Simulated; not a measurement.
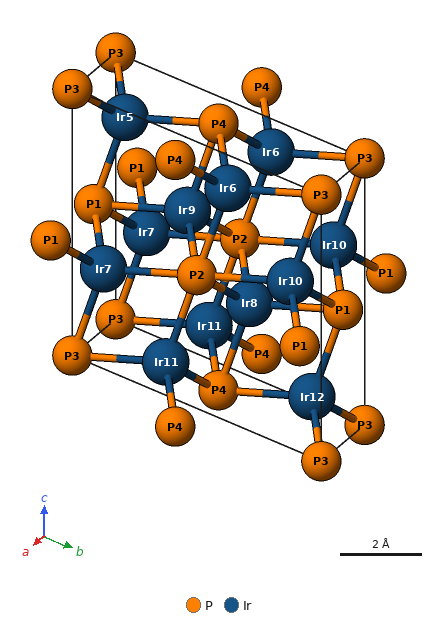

Fig. 1: The structure as given in the input (ball-and-stick view of the reduced cell, seen slightly off an axis; bonded neighbours outside the cell are drawn too; atoms are numbered from 1 in the order of the input). Near neighbours in the crystal (not all of them lie inside the picture): P has 8 Ir at 2.40 Å; Ir has 4 P at 2.40 Å.

**Ir2P: single-point calculation**

Ir2P (Fm-3m, 12 atoms in the cell), computed with DFT PBE+D3(BJ), scalar-relativistic, plane waves, PAW, no spin polarisation.

The structure derives from an entry of the Crystallography Open Database. It belongs to a series of runs on one base structure; here: the host in the larger cell, on the changed cell's mesh. Figures and captions count atoms from 1; the log counts them from 0 in places.

**Input file**
```yaml
crystal:
  lattice:
    - [0.0, 5.5373801582, 5.5373801582]
    - [5.5373801582, 0.0, 5.5373801582]
    - [2.7686900791, 2.7686900791, 0.0]
  atoms:
    - { symbol: P, position: [0.5, 0.0, 0.0] }
    - { symbol: P, position: [0.5, 0.5, 0.0] }
    - { symbol: P, position: [0.0, 0.0, 0.0] }
    - { symbol: P, position: [0.0, 0.5, 0.0] }
    - { symbol: Ir, position: [0.125, 0.125, 0.25] }
    - { symbol: Ir, position: [0.125, 0.625, 0.25] }
    - { symbol: Ir, position: [0.625, 0.125, 0.25] }
    - { symbol: Ir, position: [0.625, 0.625, 0.25] }
    - { symbol: Ir, position: [0.375, 0.375, 0.75] }
    - { symbol: Ir, position: [0.375, 0.875, 0.75] }
    - { symbol: Ir, position: [0.875, 0.375, 0.75] }
    - { symbol: Ir, position: [0.875, 0.875, 0.75] }
basis:
  ecutwfc: 420
kpoints:
  mp_grid: { grid: [10, 10, 10] }
hamiltonian:
  xc: pbe
  dispersion: d3bj
scf:
  occupations: { method: gaussian, width: 0.1 }
output:
  forces: true
  stress: true
  eigenvalues: true
```

Command:
```bash
dft run input.yaml --threads 2 --pin off --max-ram 5120MiB --backend cpu --events-out ev --progress --plain --runs-dir out
```

**The program's output**
```
Engine: dft, aarch64-unknown-linux-gnu
Pseudopotentials: kind: paw
Pseudopotential: P, paw, valence charge 5, recommended cutoff 420 eV (normal), P.paw
Pseudopotential: Ir, paw, valence charge 17, recommended cutoff 420 eV (normal), Ir.paw
Functional definition: PBE
  parameter kappa = 0.804
  parameter beta = 0.06672455060314922
  exchange = pbe_x(kappa = kappa, mu = beta*pi^2/3)
  correlation = pbe_c(beta = beta)
Crystal: 12 atoms, lattice volume = 169.790 Å³
Basis set: ecut = 420 eV, 3339 PW (Γ), exchange–correlation on 108×108×54 points (8 copies of the dense FFT grid, shifted against one another)
Bands: 94, of which v1, the nominal top of the filled ones, is band 78 counted from 1 (77 counted from 0)
Symmetry: 32 space group operations
Space group: Fm-3m (ITA 225), of the structure as read, at distance tolerance 5.5e-5 Å
k-points: 186 of 1000
Non-local potential: P, projectors of the file, l = 0: 2, l = 1: 2, l = 2: 2
Non-local potential: Ir, projectors of the file, l = 0: 3, l = 1: 2, l = 2: 2, l = 3: 1
PAW form: soft (Blöchl's): semilocal exchange-correlation on the pseudo side does not see the compensation charge
PAW one-centre angular grid: P, 110 points (default); XC on 64 Gauss nodes
PAW one-centre angular grid: Ir, 590 points (default); XC on 64 Gauss nodes
Initial density: superposition of atomic densities (neutral atoms: chi_scale 0, normalization atom), corrected by the library's trained network
Initial wavefunctions: pseudopotential atomic-orbital guess
Functional: x = pbe(κ = 0.804, μ = 0.2195149727645171), c = pbe(β = 0.06672455060314922)
SCF iter   1: F=—  HF=-98517.696850 eV  |F-HF|=—  |Δ(HF+E_count)|=         —  Δρ=3.92e-3  dr2=1.21e-2  ethr=1.77e-3  ⟨swp⟩=5.5  Hψ=64274  notcnv=0  defer=149
preconditioner: auto → Kerker (q_TF=auto, 2.690 Å⁻¹)  [metal: Δε(μ)=0.007 eV  Ē_g=8.114 eV  σ=0.100 eV  W_gap=0.04  n_scr=56 (ndim 8)  ℏωp=27.3 eV  f_vac=0.002  D(μ)=3.48/eV (n_scr^D=22)]
SCF iter   2: F=—  HF=-98517.700755 eV  |F-HF|=—  |Δ(HF+E_count)|=   3.91e-3  Δρ=2.03e-3  dr2=2.37e-3  ethr=7.76e-6  ⟨swp⟩=2.4  Hψ=32879  notcnv=0  defer=226
SCF iter   3: F=—  HF=-98517.701995 eV  |F-HF|=—  |Δ(HF+E_count)|=   1.24e-3  Δρ=4.31e-4  dr2=2.51e-4  ethr=1.52e-6  ⟨swp⟩=2.1  Hψ=22397  notcnv=0  defer=226
SCF iter   4: F=—  HF=-98517.702010 eV  |F-HF|=—  |Δ(HF+E_count)|=   1.50e-5  Δρ=1.07e-4  dr2=2.54e-5  ethr=1.61e-7  ⟨swp⟩=2.0  Hψ=23377  notcnv=0  defer=226
SCF iter   5: F=—  HF=-98517.701935 eV  |F-HF|=—  |Δ(HF+E_count)|=   7.53e-5  Δρ=2.95e-5  dr2=1.47e-6  ethr=1.63e-8  ⟨swp⟩=2.0  Hψ=23807  notcnv=0  defer=226
SCF iter   6: F=-98517.701935 eV  HF=-98517.701935 eV  |F-HF|=1.25e-8  |Δ(HF+E_count)|=   6.25e-7  Δρ=6.65e-6  dr2=8.80e-8  ethr=6.41e-11  ⟨swp⟩=8.0  Hψ=79746  notcnv=0
SCF 1 converged in 6 iterations: F = -98517.701935 eV  dr2 = 8.80e-8
  greatest PAW one-centre occupation: 1.000 electrons in one spin orbital (limit 2), on the Ir atom at site 11 (counted from 0), in its partial waves of l = 0
```

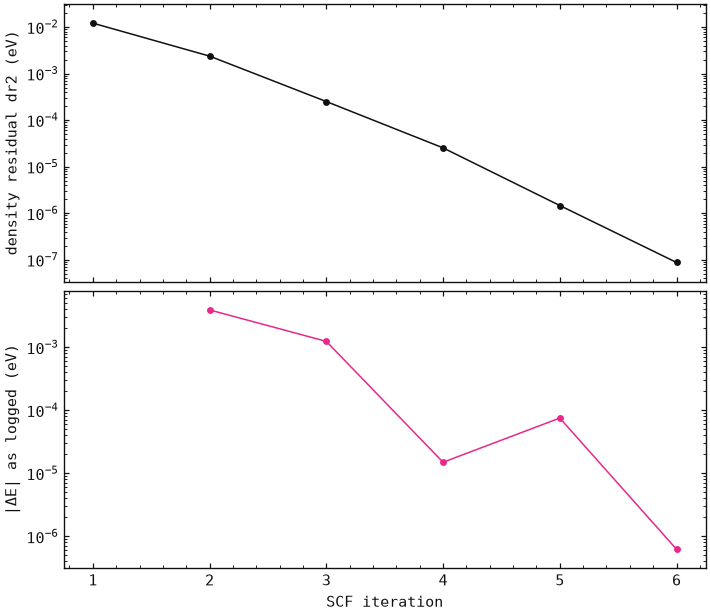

Fig. 2: Convergence of the self-consistent field: density residual dr2 and size of the energy change against the SCF iteration. The residual falls at every step.

```
SCF converged after 6 iterations
Free energy (F): -98517.701935 eV
Harris-Foulkes:  -98517.701935 eV  (|F-HF|=1.25e-8)
Internal energy: -98517.684333 eV  (E = F + TS)
E sigma→0 (E₀):  -98517.693134 eV
Entropy (-TS):   -0.017602 eV (-1.467 meV/atom)
Fermi energy:    20.717237 eV
--- Per-component energies (eV) ---
  E_band       = -1036.331446
  E_kinetic    = 5323.577408
  E_local      = -11477.587696  (includes V_loc(G=0)·N_el)
  E_nonlocal   = 708.786957
  E_hartree    = 4484.107829
  E_xc         = -2407.455968
  E_vxc        = -2667.768047  (∫ρ·V_xc dr)
  E_paw        = -76068.627476  (= ΣΔE_a)
  E_vpaw       = -1891.577143  (= ΣTr[D̂ρ^β])
  E_aug_tail   = 0.000535  (compensation charges beyond the density's cutoff)
  E_ewald      = -19072.671917
  E_disp       = -7.814006  (pairwise vdW)
  E_smearing   = -0.017602  (= −TS)
  E_closure    = -0.000000  (closes the sum)
  Σ components = -98517.701935   (vs F -98517.701935, Δ=0.00e0)
--- Forces (eV/Å), atoms counted from 1 ---
  atom   1  P     -0.00000000    -0.00000000     0.00000000
  atom   2  P     -0.00000000    -0.00000000     0.00000000
  atom   3  P     -0.00000000    -0.00000000     0.00000000
  atom   4  P     -0.00000000    -0.00000000     0.00000000
  atom   5  Ir     0.00000000    -0.00000000    -0.00455442
  atom   6  Ir     0.00000000     0.00000000    -0.00455442
  atom   7  Ir     0.00000000    -0.00000000    -0.00455442
  atom   8  Ir     0.00000000     0.00000000    -0.00455442
  atom   9  Ir     0.00000000     0.00000000     0.00455442
  atom  10  Ir     0.00000000     0.00000000     0.00455442
  atom  11  Ir     0.00000000     0.00000000     0.00455442
  atom  12  Ir     0.00000000    -0.00000000     0.00455442
  max |Σ_I F_I| component: 7.63e-17 eV/Å
--- Stress (GPa, compression-positive) ---
        0.030315      -0.004568       0.000000
       -0.004568       0.030315       0.000000
        0.000000       0.000000       0.087233
  P = ⅓ Tr σ = 0.0493 GPa (0.493 kbar)
--- Band table (eV; the first three rows and the last of 186) ---
  k-point 0: bands = ["-71.4613", "-71.4440", "-71.4355", "-71.4355", "-71.4354", "-71.4354", "-71.4268", "-71.4096", "-28.6212", "-28.5773", "-28.5769", "-28.5365", "-28.5362", "-28.5360", "-28.4136", "-28.4136", "-28.4044", "-28.4044", "-28.4007", "-28.4007", "-28.4006", "-28.4006", "-28.3970", "-28.3970", "-28.3969", "-28.3969", "-28.2545", "-28.2541", "-28.2539", "-28.2226", "-28.2223", "-28.1909", "6.2162", "7.8092", "7.8092", "8.2009", "11.7136", "12.9492", "12.9492", "13.1054", "13.1055", "13.1055", "14.2948", "14.2948", "14.2949", "14.2949", "14.7726", "14.7731", "15.3372", "15.6165", "15.6165", "15.6457", "15.9825", "16.9658", "16.9658", "16.9662", "16.9662", "17.7922", "17.7922", "17.8873", "17.8873", "17.8874", "17.8874", "18.0980", "18.0980", "18.0983", "18.0983", "18.2083", "18.2083", "18.2574", "18.2575", "19.8344", "19.8345", "20.1536", "20.1538", "20.1539", "20.6352", "21.1351", "22.1940", "22.3424", "22.3429", "22.4430", "24.4787", "24.4787", "25.1204", "25.1204", "25.1205", "25.1205", "25.1249", "25.1249", "25.1249", "25.6833", "25.6834", "25.6838"]
  k-point 1: bands = ["-71.4600", "-71.4435", "-71.4381", "-71.4381", "-71.4328", "-71.4328", "-71.4272", "-71.4109", "-28.6103", "-28.5689", "-28.5685", "-28.5304", "-28.5300", "-28.5295", "-28.4704", "-28.4704", "-28.4590", "-28.4590", "-28.4537", "-28.4537", "-28.3502", "-28.3502", "-28.3441", "-28.3441", "-28.3357", "-28.3357", "-28.2624", "-28.2617", "-28.2612", "-28.2315", "-28.2312", "-28.2010", "6.3437", "7.8389", "7.8389", "8.1549", "11.8604", "12.9662", "12.9662", "13.0527", "13.1906", "13.1907", "14.1188", "14.1188", "14.3898", "14.3898", "14.8848", "14.8853", "14.9222", "15.4417", "15.7271", "15.8063", "16.2488", "16.6605", "16.6605", "16.7656", "16.7656", "17.3933", "17.3933", "17.7206", "17.7206", "17.9582", "17.9582", "18.2024", "18.2048", "18.5275", "18.5275", "18.5832", "18.5832", "18.8082", "18.8082", "19.8360", "19.8596", "19.8813", "19.9810", "19.9810", "20.4857", "21.4580", "21.8244", "21.8249", "22.3289", "22.4216", "23.9719", "23.9719", "24.1337", "24.6856", "24.6856", "25.0171", "25.0171", "25.3102", "25.3102", "25.8538", "26.2615", "26.3591"]
  k-point 2: bands = ["-71.4563", "-71.4423", "-71.4405", "-71.4405", "-71.4304", "-71.4304", "-71.4285", "-71.4146", "-28.5788", "-28.5452", "-28.5432", "-28.5306", "-28.5306", "-28.5135", "-28.5108", "-28.5104", "-28.5076", "-28.5076", "-28.5033", "-28.5033", "-28.2991", "-28.2991", "-28.2948", "-28.2948", "-28.2861", "-28.2827", "-28.2822", "-28.2771", "-28.2771", "-28.2581", "-28.2562", "-28.2306", "6.6973", "7.9237", "7.9237", "8.0439", "12.2587", "12.7491", "12.7491", "12.9490", "13.4322", "13.4323", "14.0744", "14.0744", "14.4337", "14.6596", "14.6596", "15.0510", "15.2183", "15.2187", "15.9710", "15.9725", "16.2442", "16.2442", "16.3474", "16.3474", "16.5998", "16.9264", "16.9264", "17.8196", "17.8196", "18.0338", "18.2107", "18.2107", "18.2412", "19.1994", "19.1994", "19.2199", "19.3004", "19.3004", "19.4374", "19.4374", "19.4874", "19.4874", "19.6649", "19.7519", "20.0466", "20.8013", "20.8018", "22.0466", "22.4652", "22.5336", "22.8567", "23.0925", "23.0925", "23.7565", "23.7565", "25.0045", "25.0045", "25.6408", "25.6408", "26.0709", "26.2847", "27.4632"]
  k-point 185: bands = ["-71.4440", "-71.4440", "-71.4354", "-71.4354", "-71.4354", "-71.4354", "-71.4268", "-71.4268", "-28.6026", "-28.6026", "-28.5963", "-28.5963", "-28.5779", "-28.5779", "-28.4244", "-28.4244", "-28.4173", "-28.4173", "-28.4014", "-28.4014", "-28.4014", "-28.4014", "-28.3865", "-28.3865", "-28.3810", "-28.3810", "-28.2223", "-28.2223", "-28.2086", "-28.2086", "-28.2053", "-28.2053", "7.7206", "7.7206", "8.2415", "8.2415", "12.9737", "12.9737", "13.1379", "13.1379", "13.1379", "13.1379", "13.9901", "13.9901", "14.1206", "14.1206", "15.0953", "15.0953", "15.8518", "15.8518", "16.3901", "16.3901", "16.3903", "16.3903", "16.6478", "16.6478", "16.8271", "16.8271", "17.1486", "17.1486", "17.6858", "17.6858", "18.1606", "18.1606", "18.1608", "18.1608", "18.2387", "18.2387", "18.9234", "18.9234", "19.0981", "19.0981", "19.2360", "19.2360", "19.3212", "19.3212", "19.6925", "19.6925", "21.1448", "21.1448", "22.5419", "22.5419", "22.5420", "22.5420", "23.0407", "23.0407", "23.7239", "23.7239", "24.9871", "24.9871", "27.6772", "27.6772", "28.0649", "28.0649"]
```

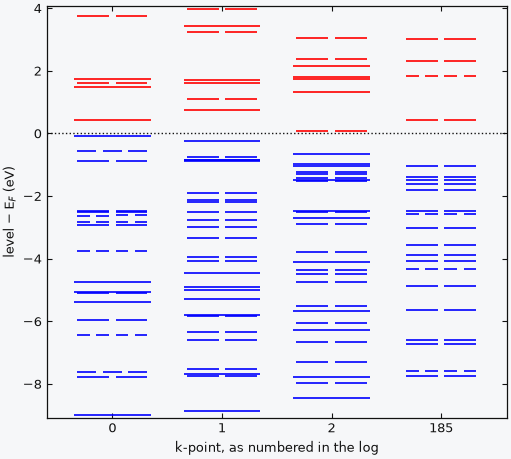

Fig. 3: Kohn–Sham levels near the Fermi level (dotted) at the few k-points that the log prints; levels within 0.02 eV of each other stand side by side. The system is metallic on the full mesh.

**Key numbers**

- outcome: converged
- space group (tolerance 0.01 Å): Fm-3m (225)
- electrons treated: 156
- free energy: −98517.7019 eV
- Fermi energy: 20.717 eV
- gap on the k-point mesh: none (metallic)
- pressure: 0.05 GPa
- largest force (length of the vector): 0.005 eV/Å
- hardware: 2 threads of Arm Neoverse V2, 24 GiB of memory available, shared host
- wall time: 72 s (CPU time 2.4 min)
- peak memory: 1.9 GiB

**Remarks**

Spin–orbit coupling is left out, which matters for Ir.
